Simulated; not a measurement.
**C₂H₅BClFO: one molecule under many settings**

Aim: run C₂H₅BClFO under a spread of inputs, and see what each costs and gives.

Method: the settings change from run to run; program: unnamed code, Gaussian basis.

**1. The geometry**

The geometry comes from an earlier relaxation with PBE0-D4 in a triple-zeta def2 set; it is a stationary point, not always the lowest conformer.

SMILES `CC(Cl)OBF`, 11 atoms, charge 0, spin multiplicity 1.

Atoms are counted from 1 here; the program's logs count them from 0.

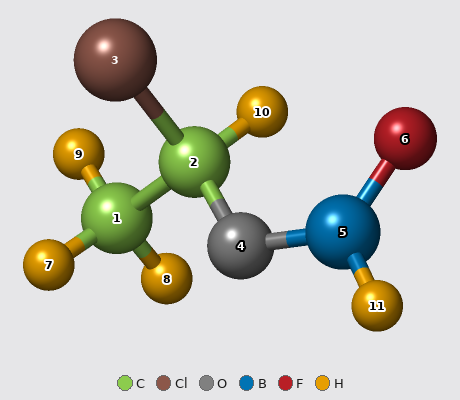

The geometry (carbon green, chlorine brown, oxygen grey, boron blue, fluorine red, hydrogen amber); atoms are numbered from 1 in the order of the file.

**2. B2GP-PLYP/aug-cc-pVTZ**

Set apart from the defaults: relativity set to scalar.

Contents of in.yaml:

```yaml
crystal:
  periodic: [false, false, false]
  atoms:
    - {symbol: C, position_ang: [0.277585, -0.790627, 1.394738]}
    - {symbol: C, position_ang: [0.302944, 0.239824, 0.303086]}
    - {symbol: Cl, position_ang: [1.983597, 0.820249, 0.037777]}
    - {symbol: O, position_ang: [-0.180971, -0.327547, -0.881588]}
    - {symbol: B, position_ang: [-0.766326, 0.412306, -1.848746]}
    - {symbol: F, position_ang: [-0.941329, 1.717497, -1.690680]}
    - {symbol: H, position_ang: [0.879978, -1.653016, 1.108327]}
    - {symbol: H, position_ang: [-0.752605, -1.115928, 1.556744]}
    - {symbol: H, position_ang: [0.669173, -0.370728, 2.320657]}
    - {symbol: H, position_ang: [-0.261102, 1.136307, 0.561502]}
    - {symbol: H, position_ang: [-1.145547, -0.125338, -2.841317]}
basis:
  gaussian: {orbitals: aug-cc-pVTZ}
hamiltonian: {xc: {name: B2GP-PLYP}, pseudopotentials: {relativity: scalar}}
output: {forces: true}
```

Started as:

```bash
dft run in.yaml --threads 4 --pin off --events-out ev --progress --plain --max-ram 10444MiB
```

Log (excerpt; [...] marks lines left out):

```text
Functional definition: B2GP-PLYP
  name "B2GP-PLYP"
  cite "Karton, Tarnopolsky, Lamère, Schatz & Martin, J. Phys. Chem. A 112, 12868 (2008) doi:10.1021/jp801805p"
  cite "Becke, Phys. Rev. A 38, 3098 (1988) doi:10.1103/PhysRevA.38.3098"
  cite "Lee, Yang & Parr, Phys. Rev. B 37, 785 (1988) doi:10.1103/PhysRevB.37.785"
[...]
2271 factors; integrals over basis functions are off by at most 1.0e-3 eV
[...]
mean field -20139.25057646 eV, -740.1038078106 hartree, gradient 3.6e-6 eV, S^2 0.000000; 0 other end points of the search recorded, 0 dependent functions left out
10 core orbitals not correlated: weight in the atoms' cores, before any rotation towards them, 1.000 or more for the frozen orbitals, at most 0.000 for the correlated occupied ones
reference -20139.25072751 eV, -740.1038133617 hartree; 18, 18 occupied and 367, 367 virtual orbitals, 2271 factors
second order -35.39728633 eV of doubles, -0.00000000 eV of singles
[...]
Total energy: -20151.99375059 eV, -740.5721108223 hartree
Relativity: scalar
Atom 0 at     0.277585    -0.790627     1.394738 Å, force    -0.014554    -0.169731     0.159282 eV/Å
Atom 1 at     0.302944     0.239824     0.303086 Å, force    -0.187587     0.255484     0.217049 eV/Å
Atom 2 at     1.983597     0.820249     0.037777 Å, force     0.162153     0.046406    -0.030992 eV/Å
Atom 3 at    -0.180971    -0.327547    -0.881588 Å, force    -0.000943    -0.163169    -0.058118 eV/Å
Atom 4 at    -0.766326     0.412306    -1.848746 Å, force    -0.122699    -0.141384    -0.305503 eV/Å
Atom 5 at    -0.941329     1.717497    -1.690680 Å, force    -0.013029     0.107749     0.015673 eV/Å
Atom 6 at     0.879978    -1.653016     1.108327 Å, force    -0.082774     0.127429     0.034348 eV/Å
Atom 7 at    -0.752605    -1.115928     1.556744 Å, force     0.146006     0.050200    -0.028791 eV/Å
Atom 8 at     0.669173    -0.370728     2.320657 Å, force    -0.051880    -0.053504    -0.133592 eV/Å
Atom 9 at    -0.261102     1.136307     0.561502 Å, force     0.094135    -0.166695    -0.052858 eV/Å
Atom 10 at    -1.145547    -0.125338    -2.841317 Å, force     0.071173     0.107213     0.183503 eV/Å
Dipole moment:    -0.260286    -0.177833     0.273863 e Å
```

It took 52 s on 4 threads of Intel Xeon Platinum 8259CL at 2.50GHz, shared host; peak memory 2.2 GiB.

Largest force 0.384 eV/Å, dipole 2.01 D.

**3. wB97X/def2-mTZVPP**

This run has unrestricted orbitals, density fitting with def2-universal-jkfit, high accuracy.

Changes to in.yaml since step 2:

```diff
@@ -15,4 +15,6 @@
 basis:
-  gaussian: {orbitals: aug-cc-pVTZ}
-hamiltonian: {xc: {name: B2GP-PLYP}, pseudopotentials: {relativity: scalar}}
+  gaussian: {orbitals: def2-mTZVPP, fitting: {mean_field: def2-universal-jkfit}}
+magnetization: {spin_polarized: true, initial_magnetization: 0}
+hamiltonian: {xc: {name: wB97X}}
+accuracy: high
 output: {forces: true}
```

Same command.

Log (excerpt; [...] marks lines left out):

```text
Functional definition: wB97X
  name "wB97X"
  cite "Chai & Head-Gordon, J. Chem. Phys. 128, 084106 (2008) doi:10.1063/1.2834918"
  cite "Becke, J. Chem. Phys. 107, 8554 (1997) doi:10.1063/1.475007"
[...]
  # The coefficients of nought are those of the uniform gas.
[...]
      + exact_x_lr(omega)
[...]
      + integral(e_c_pw_opposite_spin*poly(b97_u_opposite, 1, cos1, cos2, cos3, cos4))
597 factors; integrals over basis functions are off by at most 1.6e0 eV
597 factors; integrals over basis functions are off by at most 1.7e-6 eV
[...]
mean field -20122.63198699 eV, -739.4930859121 hartree, gradient 3.4e-8 eV, S^2 0.000000; 0 other end points of the search recorded, 0 dependent functions left out
[...]
reference -20122.63198337 eV, -739.4930857790 hartree; 28, 28 occupied and 129, 129 virtual orbitals, 597 factors
Total energy: -20122.63198337 eV, -739.4930857790 hartree
[...]
Atom 1 at     0.302944     0.239824     0.303086 Å, force    -0.059528     0.144762     0.097928 eV/Å
Atom 2 at     1.983597     0.820249     0.037777 Å, force     0.161923     0.049367    -0.047374 eV/Å
Atom 3 at    -0.180971    -0.327547    -0.881588 Å, force     0.015344    -0.147841     0.005311 eV/Å
Atom 4 at    -0.766326     0.412306    -1.848746 Å, force    -0.047782    -0.230764    -0.221853 eV/Å
Atom 5 at    -0.941329     1.717497    -1.690680 Å, force    -0.031085     0.290662     0.054080 eV/Å
Atom 6 at     0.879978    -1.653016     1.108327 Å, force     0.005646    -0.002935    -0.007376 eV/Å
Atom 7 at    -0.752605    -1.115928     1.556744 Å, force     0.010983     0.003768    -0.006240 eV/Å
Atom 8 at     0.669173    -0.370728     2.320657 Å, force     0.006255     0.004020     0.009964 eV/Å
Atom 9 at    -0.261102     1.136307     0.561502 Å, force    -0.024848    -0.014670    -0.008635 eV/Å
Atom 10 at    -1.145547    -0.125338    -2.841317 Å, force     0.001431     0.019464     0.009573 eV/Å
Dipole moment:    -0.266767    -0.178880     0.279208 e Å
```

Wall time 26 s (4 threads of Intel Xeon Platinum 8259CL at 2.50GHz, shared host); peak memory 1.1 GiB.

Largest force 0.324 eV/Å, dipole 2.04 D, ⟨S²⟩ 0.000.

**4. r2SCAN0/ANO-RCC-VTZP**

This run has a point charge of 1.00 e beside it, relativity set to scalar.

Changes to in.yaml since step 3:

```diff
@@ -15,6 +15,3 @@
 basis:
-  gaussian: {orbitals: def2-mTZVPP, fitting: {mean_field: def2-universal-jkfit}}
-magnetization: {spin_polarized: true, initial_magnetization: 0}
-hamiltonian: {xc: {name: wB97X}}
-accuracy: high
-output: {forces: true}
+  gaussian: {orbitals: ANO-RCC-VTZP, point_charges: [{charge: 1.00, position_ang: [6.454, -0.767, 0.404]}]}
+hamiltonian: {xc: {name: r2SCAN0}, pseudopotentials: {relativity: scalar}}
```

Launched as before.

Log (excerpt; [...] marks lines left out):

```text
Functional definition: r2SCAN0
  name "r2SCAN0"
  cite "Bursch, Neugebauer, Ehlert & Grimme, J. Chem. Phys. 156, 134105 (2022) doi:10.1063/5.0086040"
  cite "Furness, Kaplan, Ning, Perdew & Sun, J. Phys. Chem. Lett. 11, 8208 (2020) doi:10.1021/acs.jpclett.0c02405"
  cite "Furness, Kaplan, Ning, Perdew & Sun, J. Phys. Chem. Lett. 11, 9248 (2020) doi:10.1021/acs.jpclett.0c03077"
  parent r2scan
[...]
1804 factors; their error is unknown
[...]
mean field -20163.25968181 eV, -740.9861261581 hartree, gradient 4.7e-5 eV, S^2 0.000000; 0 other end points of the search recorded, 0 dependent functions left out
reference -20163.25969854 eV, -740.9861267731 hartree; 28, 28 occupied and 226, 226 virtual orbitals, 1804 factors
Total energy: -20163.25969854 eV, -740.9861267731 hartree
Relativity: scalar
```

Wall time 11 s (4 threads of Intel Xeon Platinum 8259CL at 2.50GHz, shared host); peak memory 0.75 GiB.

**5. wB97X-V/6-31G***

Options: relativity set to scalar, high accuracy.

Changes to in.yaml since step 4:

```diff
@@ -15,3 +15,4 @@
 basis:
-  gaussian: {orbitals: ANO-RCC-VTZP, point_charges: [{charge: 1.00, position_ang: [6.454, -0.767, 0.404]}]}
-hamiltonian: {xc: {name: r2SCAN0}, pseudopotentials: {relativity: scalar}}
+  gaussian: {orbitals: "6-31G*"}
+hamiltonian: {xc: {name: wB97X-V}, pseudopotentials: {relativity: scalar}}
+accuracy: high
```

The command is unchanged.

Log (excerpt; [...] marks lines left out):

```text
Functional definition: wB97X-V
  name "wB97X-V"
  cite "Mardirossian & Head-Gordon, Phys. Chem. Chem. Phys. 16, 9904 (2014) doi:10.1039/C3CP54374A"
  cite "Becke, J. Chem. Phys. 107, 8554 (1997) doi:10.1063/1.475007"
  cite "Vydrov & Van Voorhis, J. Chem. Phys. 133, 244103 (2010) doi:10.1063/1.3521275"
[...]
      + integral(e_c_pw_opposite_spin*poly(b97_u_opposite, cos0, cos1)) + vv10(b, c)
2387 factors; integrals over basis functions are off by at most 4.4e-9 eV
393 factors; integrals over basis functions are off by at most 1.9e-9 eV
[...]
mean field -20154.92465811 eV, -740.6798196869 hartree, gradient 2.5e-8 eV, S^2 0.000000; 0 other end points of the search recorded, 0 dependent functions left out
reference -20154.92465797 eV, -740.6798196818 hartree; 28, 28 occupied and 76, 76 virtual orbitals, 2387 factors
Total energy: -20154.92465797 eV, -740.6798196818 hartree
Relativity: scalar
```

Run time: 25 s. Hardware: 4 threads of Intel Xeon Platinum 8259CL at 2.50GHz, shared host; peak memory 0.69 GiB.

**6. PBE/cc-pVTZ-DK**

Options: charge +1, multiplicity 2.

Changes to in.yaml since step 5:

```diff
@@ -15,4 +15,5 @@
 basis:
-  gaussian: {orbitals: "6-31G*"}
-hamiltonian: {xc: {name: wB97X-V}, pseudopotentials: {relativity: scalar}}
-accuracy: high
+  gaussian: {orbitals: cc-pVTZ-DK}
+total_charge: 1
+magnetization: {spin_polarized: true, initial_magnetization: 1}
+hamiltonian: {xc: {name: PBE}}
```

The command is unchanged.

Log:

```text
Functional definition: PBE
  name "PBE"
  cite "Perdew, Burke & Ernzerhof, Phys. Rev. Lett. 77, 3865 (1996) doi:10.1103/PhysRevLett.77.3865"
  parent pbe
  parameter kappa = 0.804
  parameter beta = 0.06672455060314922
  exchange = pbe_x(kappa = kappa, mu = beta*pi^2/3)
  correlation = pbe_c(beta = beta)
1434 factors; their error is unknown
mean field evaluation 1: about -20119.9070 eV, gradient 7.7e1 eV
mean field evaluation 2: about -19986.0600 eV, gradient 1.8e2 eV
mean field evaluation 4: about -20136.9139 eV, gradient 3.5e1 eV
mean field evaluation 8: about -20143.4528 eV, gradient 6.1e0 eV
mean field evaluation 16: about -20143.4380 eV, gradient 4.7e0 eV
mean field evaluation 32: about -20143.7052 eV, gradient 1.2e-5 eV
mean field evaluation 64: about -20143.3787 eV, gradient 2.7e0 eV
mean field -20143.70515248 eV, -740.2675104601 hartree, gradient 1.3e-6 eV, S^2 0.751382; 8 other end points of the search recorded, 0 dependent functions left out
reference -20143.70519320 eV, -740.2675119564 hartree; 28, 27 occupied and 226, 227 virtual orbitals, 1434 factors
Total energy: -20143.70519320 eV, -740.2675119564 hartree
Relativity: scalar
```

Run time: 21 s. Hardware: 4 threads of Intel Xeon Platinum 8259CL at 2.50GHz, shared host; peak memory 0.92 GiB.

⟨S²⟩ 0.751.

[end of part 1 of 2]
